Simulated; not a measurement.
# Single-point calculation of Pt

- system: Pt (2 atoms in the cell)
- method: DFT, LDA, dispersion d4, plane waves, PAW, no spin polarisation

The structure derives from a Materials Project entry. Figures and captions count atoms from 1; the log counts them from 0 in places.

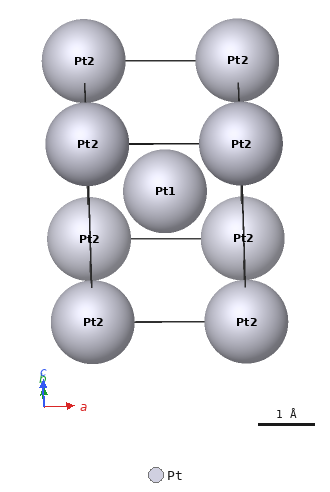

The input geometry (spheres-only view of the reduced cell, seen at an oblique angle; atoms are numbered from 1 in the order of the input).

Input file
```yaml
crystal:
  lattice:
    - [3.9621886247, -3.923e-07, 0.0019836849]
    - [-5.548e-07, 5.6033811537, 0.0022162483]
    - [-1.9804194873, 1.4013787104, 1.3519185458]
  atoms:
    - { symbol: Pt, position: [0.0, 0.5, 0.0] }
    - { symbol: Pt, position: [0.0, 0.0, 0.0] }
basis:
  ecutwfc: 420
kpoints:
  mp_grid: { grid: [9, 6, 25] }
hamiltonian:
  xc: lda
  dispersion: d4
scf:
  occupations: { method: gaussian, width: 0.1 }
output:
  forces: true
  eigenvalues: true
  stress: true
```

Command:
```bash
dft run input.yaml --threads 4 --pin off --max-ram 8192MiB --backend cpu --events-out ev --progress --plain --runs-dir out
```

Log
```
Warning: the engine holds no damping parameters fitted to this dispersion correction and functional, so the run takes those fitted to pbe (hamiltonian.dispersion, under Limitations)
basis.fft_grid_basis auto: the FFT boxes are laid along the combinations [[1, 0, 1], [-1, 1, -2], [0, 0, 1]] of the cell's own vectors, 2.779, 3.893 and 2.777 Å long. The dense box has 20×30×20 points. Along the cell's own vectors, as sized, it would have 27×40×20, 1.80 times as many. basis.fft_grid_basis: typed keeps the cell's own vectors: state it where this run's energies or levels are differenced outside the engine with another run's, or held beside a run that keeps those vectors.
Engine: dft, x86_64-unknown-linux-gnu
Pseudopotentials: kind: paw
Pseudopotential: Pt, paw, valence charge 18, recommended cutoff 420 eV (normal), Pt.paw
Functional definition: SPW92
  exchange = slater_x
  correlation = pw_c
Crystal: 2 atoms, lattice volume = 30.025 Å³
Basis set: ecut = 420 eV, 591 PW (Γ), FFT grids on a1+a3, −a1+a2−2a3, a3
Bands: 22, of which v1, the nominal top of the filled ones, is band 18 counted from 1 (17 counted from 0)
Symmetry: 4 space group operations
Space group: P-1 (ITA 2), of the structure as read, at distance tolerance 3.1e-5 Å
k-points: 676 of 1350
Non-local potential: Pt, projectors of the file, l = 0: 3, l = 1: 2, l = 2: 2, l = 3: 1
PAW form: soft (Blöchl's): semilocal exchange-correlation on the pseudo side does not see the compensation charge
PAW frozen core: Pt, regenerated for the run's functional, and the local potential with it (the file was generated under x = pbe(κ = 0.804, μ = 0.2195149727645171), c = pbe(β = 0.06672455060314922))
PAW one-centre angular grid: Pt, 590 points (default); XC on 64 Gauss nodes
Initial density: superposition of atomic densities (neutral atoms: chi_scale 0, normalization atom), corrected by the library's trained network
Initial wavefunctions: pseudopotential atomic-orbital guess
Functional: x = slater, c = lda
SCF iter   1: F=—  HF=-24491.516893 eV  |F-HF|=—  |Δ(HF+E_count)|=         —  Δρ=6.84e-3  dr2=5.67e-3  ethr=1.77e-3  ⟨swp⟩=5.0  Hψ=59021  notcnv=0
preconditioner: auto → Kerker (q_TF=auto, 2.812 Å⁻¹)  [metal: Δε(μ)=0.000 eV  Ē_g=9.391 eV  σ=0.100 eV  W_gap=0.00  n_scr=12 (ndim 8)  ℏωp=30.3 eV  f_vac=0.000  D(μ)=3.58/eV (n_scr^D=46)]
SCF iter   2: F=—  HF=-24491.517090 eV  |F-HF|=—  |Δ(HF+E_count)|=   1.98e-4  Δρ=3.59e-3  dr2=1.40e-3  ethr=1.58e-5  ⟨swp⟩=2.1  Hψ=25013  notcnv=0
SCF iter   3: F=—  HF=-24491.516751 eV  |F-HF|=—  |Δ(HF+E_count)|=   3.39e-4  Δρ=2.42e-4  dr2=5.01e-6  ethr=3.88e-6  ⟨swp⟩=2.0  Hψ=20719  notcnv=0
SCF iter   4: F=—  HF=-24491.516751 eV  |F-HF|=—  |Δ(HF+E_count)|=   2.75e-7  Δρ=3.92e-5  dr2=2.33e-7  ethr=1.39e-8  ⟨swp⟩=2.2  Hψ=24986  notcnv=0
iter 5 did not close the SCF: its close was put off for the readings that it lacked (scf_convergence_deferred on its scf_iter line)
SCF iter   5: F=-24491.516751 eV  HF=-24491.516751 eV  |F-HF|=7.48e-9  |Δ(HF+E_count)|=   1.25e-8  Δρ=9.45e-6  dr2=2.07e-8  ethr=6.47e-10  ⟨swp⟩=1.2  Hψ=15614  notcnv=0
SCF iter   6: F=-24491.516751 eV  HF=-24491.516751 eV  |F-HF|=9.09e-11  |Δ(HF+E_count)|=   4.48e-9  Δρ=2.64e-6  dr2=1.06e-9  ethr=5.74e-11  ⟨swp⟩=1.9  Hψ=44664  notcnv=0
SCF 1 converged in 6 iterations: F = -24491.516751 eV  dr2 = 1.06e-9
  greatest PAW one-centre occupation: 1.000 electrons in one spin orbital (limit 2), on the Pt atom at site 1 (counted from 0), in its partial waves of l = 0
SCF converged after 6 iterations
Free energy (F): -24491.516751 eV
Harris-Foulkes:  -24491.516751 eV  (|F-HF|=9.09e-11)
Internal energy: -24491.498786 eV  (E = F + TS)
E sigma→0 (E₀):  -24491.507768 eV
Entropy (-TS):   -0.017965 eV (-8.983 meV/atom)
Fermi energy:    23.173329 eV
--- Per-component energies (eV) ---
  E_band       = -266.532194
  E_kinetic    = 1277.320838
  E_local      = -2925.619574  (includes V_loc(G=0)·N_el)
  E_nonlocal   = 413.732786
  E_hartree    = 1081.852440
  E_xc         = -521.234847
  E_vxc        = -606.075734  (∫ρ·V_xc dr)
  E_paw        = -18355.238616  (= ΣΔE_a)
  E_vpaw       = -589.595158  (= ΣTr[D̂ρ^β])
  E_aug_tail   = 0.000344  (compensation charges beyond the density's cutoff)
  E_ewald      = -5461.688484
  E_disp       = -1.551412  (pairwise vdW)
  E_core_change = 0.927739  (= ΣΔE_core)
  E_smearing   = -0.017965  (= −TS)
  E_closure    = 0.000000  (closes the sum)
  Σ components = -24491.516751   (vs F -24491.516751, Δ=0.00e0)
--- Forces (eV/Å), atoms counted from 1 ---
  atom   1  Pt     0.00000000     0.00000000     0.00000000
  atom   2  Pt     0.00000000     0.00000000     0.00000000
  max |Σ_I F_I| component: 6.31e-30 eV/Å
--- Stress (GPa, compression-positive) ---
      -14.304241       0.071633       0.036712
        0.071633     -14.720948       0.014994
        0.036712       0.014994      -7.674101
  P = ⅓ Tr σ = -12.2331 GPa (-122.331 kbar)
--- Band table (eV; the first three rows and the last of 676) ---
  k-point 0: bands = ["-75.4701", "-75.4232", "-29.8305", "-29.5365", "-29.5288", "-29.3647", "-29.3534", "-29.3348", "12.8288", "16.0320", "16.4760", "19.1470", "19.1853", "19.6276", "21.4357", "21.6743", "23.1662", "23.5859", "23.7972", "25.0361", "32.2026", "34.3575"]
  k-point 1: bands = ["-75.4685", "-75.4242", "-29.8135", "-29.5361", "-29.5307", "-29.3881", "-29.3586", "-29.3359", "13.0132", "16.1342", "16.5700", "19.2515", "19.2695", "19.5140", "21.4320", "21.5662", "22.9609", "23.0683", "23.4764", "25.2304", "32.4857", "34.4983"]
  k-point 2: bands = ["-75.4638", "-75.4269", "-29.7687", "-29.5363", "-29.5327", "-29.4528", "-29.3743", "-29.3396", "13.5447", "16.4287", "16.8410", "19.2177", "19.4474", "19.5882", "21.2826", "21.4299", "21.4662", "22.7813", "23.1747", "25.2759", "32.9884", "34.8594"]
  k-point 675: bands = ["-75.4403", "-75.4331", "-29.8558", "-29.7742", "-29.4486", "-29.4352", "-29.4096", "-29.4068", "15.7650", "15.9566", "19.0574", "19.0898", "19.5345", "19.6079", "21.2668", "21.3577", "22.8361", "23.2551", "23.5346", "24.0049", "29.9518", "29.9711"]
```

Results in brief

| quantity | value |
| --- | --- |
| outcome | converged |
| space group (tolerance 0.01 Å) | Immm (71) |
| electrons treated | 36 |
| free energy | −24491.5168 eV |
| Fermi energy | 23.173 eV |
| gap on the k-point mesh | none (metallic) |
| pressure | −12.23 GPa |
| largest force (length of the vector) | under 0.001 eV/Å |
| hardware | 4 threads of Intel Xeon (Sapphire Rapids), 176 GiB of memory available, shared host |
| wall time | 5.9 s (CPU time 21 s) |
| peak memory | 0.63 GiB |

Notes

Settings chosen away from the usual ones: hamiltonian.dispersion set to d4. Notes on the run: the dispersion correction has no parameters fitted for this combination and takes those fitted for PBE. Spin–orbit coupling is left out, which matters for Pt. The cell is under a tension of 12.2 GPa at this level, so it is not at its equilibrium volume.
